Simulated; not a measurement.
# Magnetic state of Li2MnBr4 from several starts

Wanted: the moments of Li2MnBr4 and the energy of each order that was tried.

Calculated with an electronic-structure code; PBE with U = 4 eV on Mn d; plane-wave spin-polarised DFT, collinear, default PAW files, self-consistent single point.

### 1. Set-up

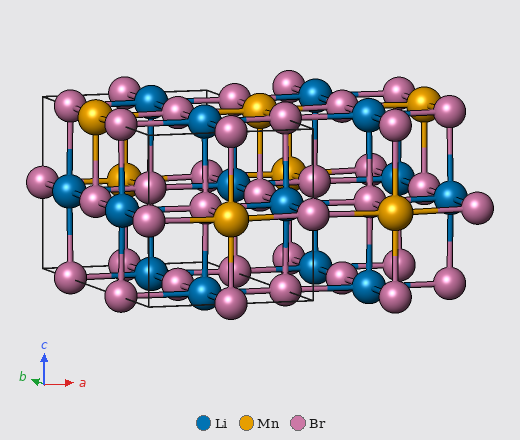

The cell as given, slightly off an axis (lithium blue, manganese orange, bromine pink). 2×1×1 cells are drawn. This picture shows the conventional cell, with its axes. Some periodic images of atoms are drawn too.

### 2. Order 1, typed as ferro +

The first start has every moment pointing the same way.

Input file input.yaml:

```yaml
crystal:
  lattice:
    - [-2.767214, 5.473449, 2.769659]
    - [2.767214, -5.473449, 2.769659]
    - [2.767214, 5.473449, -2.769659]
  atoms:
    - { symbol: Li, position: [0.757182, 0.505602, 0.25158] }
    - { symbol: Li, position: [0.254022, 0.505602, 0.74842] }
    - { symbol: Mn, position: [0.492197, 0.992197, 0.5], spin: 4.5 }
    - { symbol: Br, position: [0.266911, 0.004581, 0.26233] }
    - { symbol: Br, position: [0.742251, 0.004581, 0.73767] }
    - { symbol: Br, position: [0.002878, 0.502878, 0.5] }
    - { symbol: Br, position: [0.501307, 0.501307, 0.0] }
magnetization:
  spin_polarized: true
kpoints:
  mp_grid: { grid: [8, 8, 8] }
hamiltonian:
  xc: pbe
  hubbard:
    sites: [{ species: Mn, l: d, u_eff: 4.0 }]
    projectors: ortho-atomic
scf:
  occupations: { method: fermi_dirac, width: 0.1 }
checkpoint:
  write: ground.run
  compress: false
  write_wavefunctions: false
  write_every: 100000
```

Started as:

```
dft run input.yaml --threads 4 --pin off --max-ram 8192MiB --backend cpu --events-out ev --progress --plain --runs-dir out
```

Numbers of over 12 decimals in the logs are rounded to 6 here.

Output:

```text
Engine: dft, x86_64-unknown-linux-gnu
Pseudopotentials: kind: paw
Pseudopotential: Li, paw, valence charge 3, recommended cutoff 420 eV (normal), Li.paw
Pseudopotential: Mn, paw, valence charge 15, recommended cutoff 420 eV (normal), Mn.paw
Pseudopotential: Br, paw, valence charge 7, recommended cutoff 420 eV (normal), Br.paw
Functional definition: PBE
  parameter kappa = 0.804
  parameter beta = 0.066725
  exchange = pbe_x(kappa = kappa, mu = beta*pi^2/3)
  correlation = pbe_c(beta = beta)
Crystal: 7 atoms, lattice volume = 167.799 Å³
Basis set: ecut = 420 eV, 3291 PW (Γ)
Bands: 34, of which v1, the nominal top of the filled ones, is band 25 counted from 1 (24 counted from 0)
Symmetry: 4 space group operations
Space group: Imm2 (ITA 44), of the structure as read, at distance tolerance 5.5e-5 Å
Magnetic group: BNS 44.229 (UNI 327), of the structure as read, at distance tolerance 5.5e-5 Å
k-points: 95 of 512 (time reversal used)
Non-local potential: Li, projectors of the file, l = 0: 3, l = 1: 2, l = 2: 1
Non-local potential: Mn, projectors of the file, l = 0: 3, l = 1: 2, l = 2: 3, l = 3: 1
Non-local potential: Br, projectors of the file, l = 0: 2, l = 1: 2, l = 2: 2
PAW form: soft (Blöchl's): semilocal exchange-correlation on the pseudo side does not see the compensation charge
PAW one-centre angular grid: Li, 110 points (default); XC on 64 Gauss nodes
PAW one-centre angular grid: Mn, 590 points (default); XC on 64 Gauss nodes
PAW one-centre angular grid: Br, 110 points (default); XC on 64 Gauss nodes
Initial density: superposition of atomic densities (chi_scale 0.1, normalization cell, long waves kept (reshape's long-wave potential 0.03 eV rms))
Starting moments: Σ|m| = 4.5 μB on 1 of 7 sites
Initial wavefunctions: pseudopotential atomic-orbital guess
Functional: x = pbe(κ = 0.804, μ = 0.219515), c = pbe(β = 0.066725)
SCF iter   1: F=—  HF=-15462.358120 eV  |F-HF|=—  |Δ(HF+E_count)|=         —  Δρ=2.81e-1 (↑6.58e-2 ↓2.81e-1)  dr2=2.52e2  dr2_m=1.89e1  M=0.767 μB ∫|m|=0.796 μB  β_m=0.30  ethr=3.10e-3  ⟨swp⟩=9.1  Hψ=34167  notcnv=0  defer=12
preconditioner: auto → Kerker (q_TF=auto, 2.222 Å⁻¹)  [metal: Δε(μ)=0.001 eV  Ē_g=10.487 eV  σ=0.100 eV  W_gap=0.00  n_scr=30 (ndim 8)  ℏωp=17.4 eV  f_vac=0.011  D(μ)=8.64/eV (n_scr^D=68)]
spin=Collinear: Kerker preconditioning applied to the charge; magnetization (m = ρ↑ − ρ↓) channel mixes plain (no charge-response kernel on spin).
SCF iter   2: F=—  HF=-15450.825322 eV  |F-HF|=—  |Δ(HF+E_count)|=    1.15e1  Δρ=7.49e-2 (↑4.11e-2 ↓7.49e-2)  dr2=1.23e1  dr2_m=1.20e0  M=5.000 μB ∫|m|=5.004 μB  β_m=1.00  ethr=3.10e-3  ⟨swp⟩=5.5  Hψ=20759  notcnv=0  defer=407
preconditioner: auto → Resta (q_TF=auto, 2.222 Å⁻¹)  ε∞=3.6  [insulator: Δε(μ)=1.048 eV  Ē_g=10.827 eV  σ=0.100 eV  W_gap=0.98  n_scr=30 (ndim 8)  ℏωp=17.4 eV  f_vac=0.004  D(μ)=0.00/eV (n_scr^D=0)  ε∞_Penn≈3.6]
spin=Collinear: Resta preconditioning applied to the charge; magnetization (m = ρ↑ − ρ↓) channel mixes plain (no charge-response kernel on spin).
SCF iter   3: F=—  HF=-15448.451579 eV  |F-HF|=—  |Δ(HF+E_count)|=    2.37e0  Δρ=3.65e-2 (↑1.87e-2 ↓3.65e-2)  dr2=3.58e0  dr2_m=1.51e-1  M=5.000 μB ∫|m|=5.029 μB  β_m=1.00  ethr=3.10e-3  ⟨swp⟩=4.6  Hψ=16816  notcnv=0  defer=271
SCF iter   4: F=—  HF=-15447.886159 eV  |F-HF|=—  |Δ(HF+E_count)|=   5.65e-1  Δρ=1.25e-2 (↑7.55e-3 ↓1.25e-2)  dr2=2.75e-1  dr2_m=1.22e-1  M=5.000 μB ∫|m|=5.024 μB  β_m=0.30  ethr=3.10e-3  ⟨swp⟩=3.4  Hψ=14945  notcnv=0  defer=402
Mixer restart at iter 4: flushing history
spin-set hold released at iteration 4 (site moments contracting): the magnetisation degrees of freedom join the quasi-Newton model from the next iteration; the mixer history was flushed
SCF iter   5: F=—  HF=-15448.235882 eV  |F-HF|=—  |Δ(HF+E_count)|=   3.50e-1  Δρ=8.97e-3 (↑6.92e-3 ↓8.97e-3)  dr2=1.27e-1  dr2_m=8.03e-2  M=5.000 μB ∫|m|=5.021 μB  β_m=0.65  ethr=5.61e-4  ⟨swp⟩=2.5  Hψ=9446  notcnv=0  defer=414
SCF iter   6: F=—  HF=-15448.612736 eV  |F-HF|=—  |Δ(HF+E_count)|=   3.77e-1  Δρ=1.61e-3 (↑8.85e-4 ↓1.61e-3)  dr2=8.23e-3  dr2_m=2.49e-4  M=5.000 μB ∫|m|=5.020 μB  β_m=0.62  ethr=2.60e-4  ⟨swp⟩=2.9  Hψ=13611  notcnv=0  defer=438
SCF iter   7: F=—  HF=-15448.611668 eV  |F-HF|=—  |Δ(HF+E_count)|=   1.07e-3  Δρ=6.94e-4 (↑6.94e-4 ↓3.77e-4)  dr2=1.02e-3  dr2_m=2.87e-4  M=5.000 μB ∫|m|=5.020 μB  β_m=0.76  ethr=1.68e-5  ⟨swp⟩=2.1  Hψ=12065  notcnv=0  defer=440
SCF iter   8: F=—  HF=-15448.612332 eV  |F-HF|=—  |Δ(HF+E_count)|=   6.64e-4  Δρ=1.02e-4 (↑1.02e-4 ↓1.02e-4)  dr2=1.39e-4  dr2_m=3.49e-7  M=5.000 μB ∫|m|=5.020 μB  β_m=0.88  ethr=2.08e-6  ⟨swp⟩=2.0  Hψ=10648  notcnv=0  defer=440
SCF iter   9: F=—  HF=-15448.612468 eV  |F-HF|=—  |Δ(HF+E_count)|=   1.36e-4  Δρ=3.20e-5 (↑3.20e-5 ↓2.94e-5)  dr2=1.45e-5  dr2_m=2.41e-8  M=5.000 μB ∫|m|=5.020 μB  β_m=0.94  ethr=2.84e-7  ⟨swp⟩=2.0  Hψ=8314  notcnv=0  defer=440
SCF iter  10: F=—  HF=-15448.612484 eV  |F-HF|=—  |Δ(HF+E_count)|=   1.61e-5  Δρ=8.02e-6 (↑8.02e-6 ↓7.53e-6)  dr2=7.14e-7  dr2_m=2.47e-9  M=5.000 μB ∫|m|=5.019 μB  β_m=0.97  ethr=2.96e-8  ⟨swp⟩=2.0  Hψ=8914  notcnv=0  defer=441
SCF iter  11: F=-15448.612485 eV  HF=-15448.612485 eV  |F-HF|=5.70e-8  |Δ(HF+E_count)|=   7.61e-7  Δρ=2.37e-6 (↑2.37e-6 ↓2.10e-6)  dr2=5.30e-8  dr2_m=3.36e-10  M=5.000 μB ∫|m|=5.019 μB  ethr=2.04e-10  ⟨swp⟩=12.0  Hψ=29372  notcnv=0
SCF 1 converged in 11 iterations: F = -15448.612485 eV  dr2 = 5.30e-8
  greatest PAW one-centre occupation: 1.003 electrons in one spin orbital (limit 2), on the Mn atom at site 2 (counted from 0), in its partial waves of l = 1
SCF converged after 11 iterations
Magnetization: 5.0000 μB (27.0000 up, 22.0000 down)
Absolute magnetization: 5.0196 μB (∫|ρ↑−ρ↓|, with the PAW one-centre terms)
Spin contamination: 0.0117 ħ² per cell (⟨S²⟩ above its minimum at these occupations)
Per-site moments (μB) at R_I (Å): [(0.00167907, 1.121781), (0.00167907, 1.121781), (4.526349, 1.073595), (0.014042, 1.073595), (0.014042, 1.073595), (0.030742, 1.118079), (0.031342, 1.136076)]
Free energy (F): -15448.612485 eV
Harris-Foulkes:  -15448.612485 eV  (|F-HF|=5.70e-8)
Internal energy: -15448.612485 eV  (E = F + TS)
E sigma→0 (E₀):  -15448.612485 eV
Entropy (-TS):   -0.000000 eV (-0.000 meV/atom)
Fermi energy:    4.920319 eV
--- Per-component energies (eV) ---
  E_band       = -644.172925
  E_kinetic    = 874.170346
  E_local      = -4288.824192  (includes V_loc(G=0)·N_el)
  E_nonlocal   = 469.009349
  E_hartree    = 1638.283409
  E_xc         = -1190.465466
  E_vxc        = -583.695178  (∫ρ·V_xc dr)
  E_hubbard    = 0.502664  (on-site DFT+U / exact-exchange correction)
  E_vhub       = -9.486241  (the Hubbard potential's part of the band-sum identity)
  E_paw        = -10336.286690  (= ΣΔE_a)
  E_vpaw       = -381.916076  (= ΣTr[D̂ρ^β])
  E_aug_tail   = 0.000026  (compensation charges beyond the density's cutoff)
  E_ewald      = -2615.001932
  E_smearing   = -0.000000  (= −TS)
  E_closure    = -0.000000  (closes the sum)
  Σ components = -15448.612485   (vs F -15448.612485, Δ=0.00e0)
Occupation matrices written to <dir>
```

Run time: 27 s. Hardware: 4 threads of Intel Xeon Platinum 8559C (Emerald Rapids), shared host; peak memory 1.2 GiB; 1.7 min of CPU time.

Site moment by atom:

```
atom  site moment (μB)
 Li1              0.00
 Li2              0.00
 Mn3              4.53
 Br4              0.01
 Br5              0.01
 Br6              0.03
 Br7              0.03
```

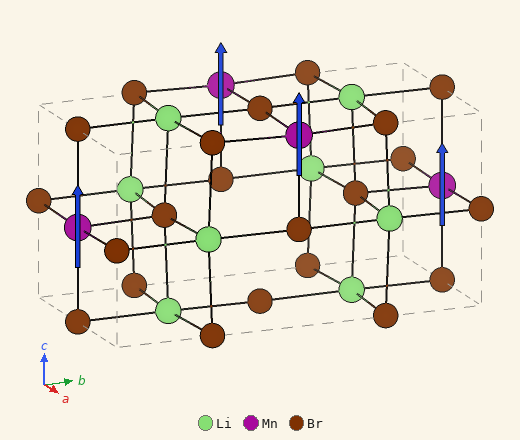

Site moment as arrows, the longest 4.53 μB. Up and down stand for the sign. Arrows give size and sign along the axis of quantisation, drawn up and down the page. Some periodic images of atoms are drawn too.

The run ends ferromagnetic, with moments up to 4.53 μB.

### 3. Start 2: antiferro q=(0,0,1/2) +−

Wavevectors q are in fractions of the reciprocal vectors of the first cell as typed.

Opposed moments come next; the k mesh has the same density, so that energies compare.

To compare like with like, the orbital state of the lowest run so far is carried over.

This order needs a doubled cell of 14 atoms.

Input file input.yaml:

```yaml
crystal:
  lattice:
    - [-2.767214, 5.473449, 2.769659]
    - [2.767214, -5.473449, 2.769659]
    - [5.534428, 10.946898, -5.539318]
  atoms:
    - { symbol: Li, position: [0.757182, 0.505602, 0.12579] }
    - { symbol: Li, position: [0.757182, 0.505602, 0.62579] }
    - { symbol: Li, position: [0.254022, 0.505602, 0.37421] }
    - { symbol: Li, position: [0.254022, 0.505602, 0.87421] }
    - { symbol: Mn, position: [0.492197, 0.992197, 0.25], spin: 4.5 }
    - { symbol: Mn, position: [0.492197, 0.992197, 0.75], spin: -4.5 }
    - { symbol: Br, position: [0.266911, 0.004581, 0.131165] }
    - { symbol: Br, position: [0.266911, 0.004581, 0.631165] }
    - { symbol: Br, position: [0.742251, 0.004581, 0.368835] }
    - { symbol: Br, position: [0.742251, 0.004581, 0.868835] }
    - { symbol: Br, position: [0.002878, 0.502878, 0.25] }
    - { symbol: Br, position: [0.002878, 0.502878, 0.75] }
    - { symbol: Br, position: [0.501307, 0.501307, 0.0] }
    - { symbol: Br, position: [0.501307, 0.501307, 0.5] }
magnetization:
  spin_polarized: true
kpoints:
  mp_grid: { grid: [8, 8, 4] }
hamiltonian:
  xc: pbe
  hubbard:
    occupation_matrices:
      a2_more:
        matrix:
          - [0.9953, 0.0, 0.0, -0.0006, 0.0]
          - [0.0, 0.998, 0.0, 0.0, 0.0]
          - [0.0, 0.0, 0.998, 0.0, 0.0]
          - [-0.0006, 0.0, 0.0, 0.9947, 0.0]
          - [0.0, 0.0, 0.0, 0.0, 0.998]
      a2_less:
        matrix:
          - [0.0847, 0.0, 0.0, 0.0173, 0.0]
          - [0.0, 0.0225, 0.0, 0.0, 0.0]
          - [0.0, 0.0, 0.0235, 0.0, 0.0]
          - [0.0173, 0.0, 0.0, 0.1049, 0.0]
          - [0.0, 0.0, 0.0, 0.0, 0.0231]
    sites:
      - { site: 4, l: d, u_eff: 4.0, starting_ns: [{ spin: up, occupation_matrix: a2_more }, { spin: down, occupation_matrix: a2_less }] }
      - { site: 5, l: d, u_eff: 4.0, starting_ns: [{ spin: up, occupation_matrix: a2_less }, { spin: down, occupation_matrix: a2_more }] }
    projectors: ortho-atomic
scf:
  occupations: { method: fermi_dirac, width: 0.1 }
  lower_state_search: "off"
checkpoint:
  write: ground.run
  compress: false
  write_wavefunctions: false
  write_every: 100000
output:
  write_density: true
  write_potential: true
  elf: true
  volumetric_format: npy
```

Output:

```text
[...]
Crystal: 14 atoms, lattice volume = 335.599 Å³
Basis set: ecut = 420 eV, 6585 PW (Γ)
Bands: 68, of which v1, the nominal top of the filled ones, is band 49 counted from 1 (48 counted from 0)
Symmetry: 2 space group operations
[...]
k-points: 78 of 256 (time reversal used)
[...]
Starting moments: Σ|m| = 9 μB on 2 of 14 sites
Starting magnetic order: antiferromagnet; a translation exchanges its spin sublattices: spin-degenerate at every k-point
[...]
SCF iter   1: F=—  HF=-30924.692881 eV  |F-HF|=—  |Δ(HF+E_count)|=         —  Δρ=2.04e-1 (↑2.04e-1 ↓2.04e-1)  dr2=5.05e2  dr2_m=3.81e1  M=0.000 μB ∫|m|=1.480 μB  β_m=0.30  ethr=3.10e-3  ⟨swp⟩=8.2  Hψ=25200  notcnv=0  defer=384
[...]
SCF iter  11: F=-30897.246385 eV  HF=-30897.246385 eV  |F-HF|=6.56e-8  |Δ(HF+E_count)|=   1.20e-6  Δρ=2.10e-6 (↑2.10e-6 ↓2.10e-6)  dr2=7.66e-8  dr2_m=8.05e-10  M=0.000 μB ∫|m|=9.911 μB  ethr=1.02e-10  ⟨swp⟩=15.6  Hψ=34403  notcnv=0
SCF 1 converged in 11 iterations: F = -30897.246385 eV  dr2 = 7.66e-8
[...]
SCF converged after 11 iterations
Magnetization: 0.0000 μB (49.0000 up, 49.0000 down)
Absolute magnetization: 9.9125 μB (∫|ρ↑−ρ↓|, with the PAW one-centre terms)
[...]
Per-site moments (μB) at R_I (Å): [(0.000775442, 1.121781), (-0.000775442, 1.121781), (0.000775442, 1.121781), (-0.000775442, 1.121781), (4.510383, 1.073595), (-4.510383, 1.073595), (0.010874, 1.073595), (-0.010874, 1.073595), (0.010874, 1.073595), (-0.010874, 1.073595), (0.026788, 1.118079), (-0.026788, 1.118079), (1.9970927425428148e-16, 1.136076), (-2.116474288877896e-16, 1.136076)]
Free energy (F): -30897.246385 eV
[...]
Internal energy: -30897.246385 eV  (E = F + TS)
E sigma→0 (E₀):  -30897.246385 eV
Entropy (-TS):   -0.000000 eV (-0.000 meV/atom)
Fermi energy:    4.899697 eV
[...]
--- Specified on-site occupations, and those of the state reported ---
  electrons in the specified blocks: 10.4854 specified, 10.5075 found
  site 5 (l=d) ↑: largest change of an orbital's occupation 0.0090; electrons 0.2587 specified, 0.2675 found; spectral distance 0.0062
  site 4 (l=d) ↓: largest change of an orbital's occupation 0.0090; electrons 0.2587 specified, 0.2675 found; spectral distance 0.0062
[...]
--- Band table (eV; the first three rows and the last of 156) ---
  k-point 0 ↑: bands = [... 45 lower, 2.4869, 2.5055, 2.7084, 2.7193, 6.4411, 6.8386, 7.0864, 7.1146, ... 15 higher]
  k-point 1 ↑: bands = [... 45 lower, 2.3807, 2.4550, 2.6780, 2.7338, 6.6472, 6.8651, 7.0942, 7.1149, ... 15 higher]
  k-point 2 ↑: bands = [... 45 lower, 2.4511, 2.4977, 2.5969, 2.7768, 6.7836, 7.0912, 7.1155, 7.1899, ... 15 higher]
  k-point 77 ↓: bands = [... 45 lower, 2.3265, 2.4600, 2.4690, 2.9180, 6.7880, 7.0351, 7.1085, 7.1512, ... 15 higher]
Occupation matrices written to <dir>
```

Elapsed: 61 s, on 4 threads; peak memory 2.7 GiB.

Site moment by atom:

```
atom  site moment (μB)
 Li1              0.00
 Li2              0.00
 Li3              0.00
 Li4              0.00
 Mn5              4.51
 Mn6             -4.51
 Br7              0.01
 Br8             -0.01
 Br9              0.01
Br10             -0.01
Br11              0.03
Br12             -0.03
Br13              0.00
Br14              0.00
```

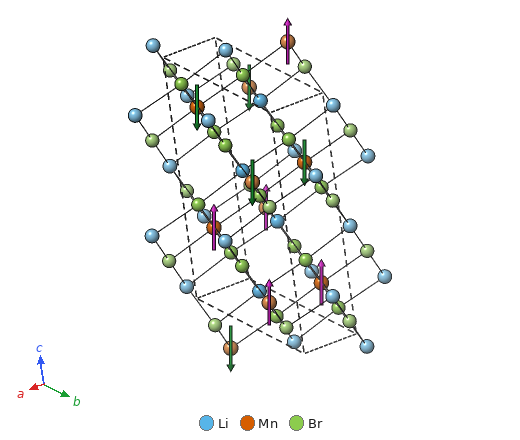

Site moment as arrows, the longest 4.51 μB. Up and down stand for the sign. Arrows give size and sign along the axis of quantisation, drawn up and down the page. The two directions have two colours. Some periodic images of atoms are drawn too.

The run ends antiferromagnetic, with moments up to 4.51 μB, 1.53 meV an atom below the first run in free energy.

### 4. Run 3 (antiferro q=(0,1/2,1/2) +−)

The density is converged from the given moments; the state reached depends on that start.

To compare like with like, the orbital state of the lowest run so far is carried over.

The cell is doubled to 14 atoms to hold this order.

This run holds the same structure in another cell (b 6.730 → 13.459 Å, c 13.459 → 5.534 Å, α 131.4 → 65.7°, β 71.2 → 114.3°).

Input file input.yaml:

```yaml
crystal:
  lattice:
    - [-2.767214, 5.473449, 2.769659]
    - [5.534428, -10.946898, 5.539318]
    - [5.534428, 0.0, 0.0]
  atoms:
    - { symbol: Li, position: [0.757182, 0.127011, 0.25158] }
    - { symbol: Li, position: [0.757182, 0.627011, 0.25158] }
    - { symbol: Li, position: [0.254022, 0.878591, 0.74842] }
    - { symbol: Li, position: [0.254022, 0.378591, 0.74842] }
    - { symbol: Mn, position: [0.492197, 0.2460985, 0.5], spin: 4.5 }
    - { symbol: Mn, position: [0.492197, 0.7460985, 0.5], spin: -4.5 }
    - { symbol: Br, position: [0.266911, 0.8711255, 0.26233] }
    - { symbol: Br, position: [0.266911, 0.3711255, 0.26233] }
    - { symbol: Br, position: [0.742251, 0.6334555, 0.73767] }
    - { symbol: Br, position: [0.742251, 0.1334555, 0.73767] }
    - { symbol: Br, position: [0.002878, 0.001439, 0.5] }
    - { symbol: Br, position: [0.002878, 0.501439, 0.5] }
    - { symbol: Br, position: [0.501307, 0.2506535, 0.0] }
    - { symbol: Br, position: [0.501307, 0.7506535, 0.0] }
magnetization:
  spin_polarized: true
kpoints:
  mp_grid: { grid: [8, 4, 8] }
hamiltonian:
  xc: pbe
  hubbard:
    occupation_matrices:
      a2_more:
        matrix:
          - [0.9952, 0.0, 0.0, -0.0004, 0.0]
          - [0.0, 0.998, 0.0, 0.0, 0.0]
          - [0.0, 0.0, 0.998, 0.0, 0.0]
          - [-0.0004, 0.0, 0.0, 0.9941, 0.0]
          - [0.0, 0.0, 0.0, 0.0, 0.998]
      a2_less:
        matrix:
          - [0.0858, 0.0, 0.0, 0.0137, 0.0]
          - [0.0, 0.0228, 0.0, 0.0, 0.0]
          - [0.0, 0.0, 0.0234, 0.0, 0.0]
          - [0.0137, 0.0, 0.0, 0.1123, 0.0]
          - [0.0, 0.0, 0.0, 0.0, 0.0232]
    sites:
      - { site: 4, l: d, u_eff: 4.0, starting_ns: [{ spin: up, occupation_matrix: a2_more }, { spin: down, occupation_matrix: a2_less }] }
      - { site: 5, l: d, u_eff: 4.0, starting_ns: [{ spin: up, occupation_matrix: a2_less }, { spin: down, occupation_matrix: a2_more }] }
    projectors: ortho-atomic
scf:
  occupations: { method: fermi_dirac, width: 0.1 }
  lower_state_search: "off"
checkpoint:
  write: ground.run
  compress: false
  write_wavefunctions: false
  write_every: 100000
```

Output:

```text
[...]
Crystal: 14 atoms, lattice volume = 335.599 Å³
Basis set: ecut = 420 eV, 6585 PW (Γ)
Bands: 68, of which v1, the nominal top of the filled ones, is band 49 counted from 1 (48 counted from 0)
Symmetry: 2 space group operations
[...]
k-points: 78 of 256 (time reversal used)
[...]
Starting moments: Σ|m| = 9 μB on 2 of 14 sites
[...]
Free energy (F): -30897.246287 eV
[...]
Internal energy: -30897.246287 eV  (E = F + TS)
E sigma→0 (E₀):  -30897.246287 eV
Entropy (-TS):   -0.000000 eV (-0.000 meV/atom)
Fermi energy:    4.904801 eV
[...]
--- Specified on-site occupations, and those of the state reported ---
  electrons in the specified blocks: 10.5016 specified, 10.5073 found
[...]
Occupation matrices written to <dir>
[key lines of the parts left out:]
SCF converged after 11 iterations
Magnetization: 0.0000 μB (49.0000 up, 49.0000 down)
```

It took 61 s on 4 threads; peak memory 2.7 GiB; 3.8 min of CPU time.

Site moment by atom:

```
atom  site moment (μB)
 Li1              0.00
 Li2              0.00
 Li3              0.00
 Li4              0.00
 Mn5              4.51
 Mn6             -4.51
 Br7             -0.01
 Br8              0.01
 Br9             -0.01
Br10              0.01
Br11              0.00
Br12              0.00
Br13              0.03
Br14             -0.03
```

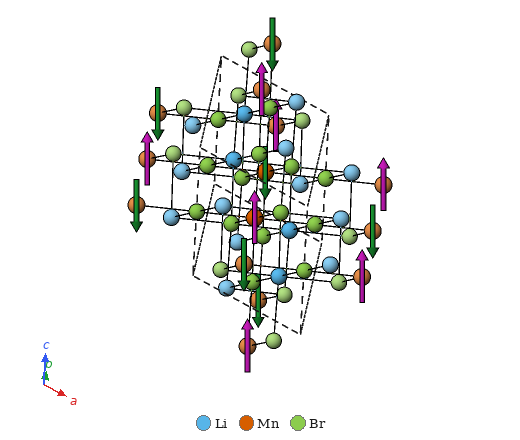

Site moment as arrows, the longest 4.51 μB. Up and down stand for the sign. Arrows give size and sign along the axis of quantisation, drawn up and down the page. The two directions have two colours. Some periodic images of atoms are drawn too.

The run ends antiferromagnetic, with moments up to 4.51 μB, 1.52 meV an atom below the first run in free energy.

[end of part 1 of 2]

[Logs and program files are shortened in this print: banners, set-up blocks, solver, clock and traceback lines can be left out without a mark of their own.]

[Logs are printed without paths, hosts, clocks, repeated set-up lines and the standing remarks that a program may print on its own settings, such as how far it seeks lower states.]

[Hosts, paths, dates, database ids (printed as entryN), source tags and the programs' standing remarks are cut or masked in the printed files.]

[Where a cell is said to come from a database of computed structures, the database is the Materials Project.]
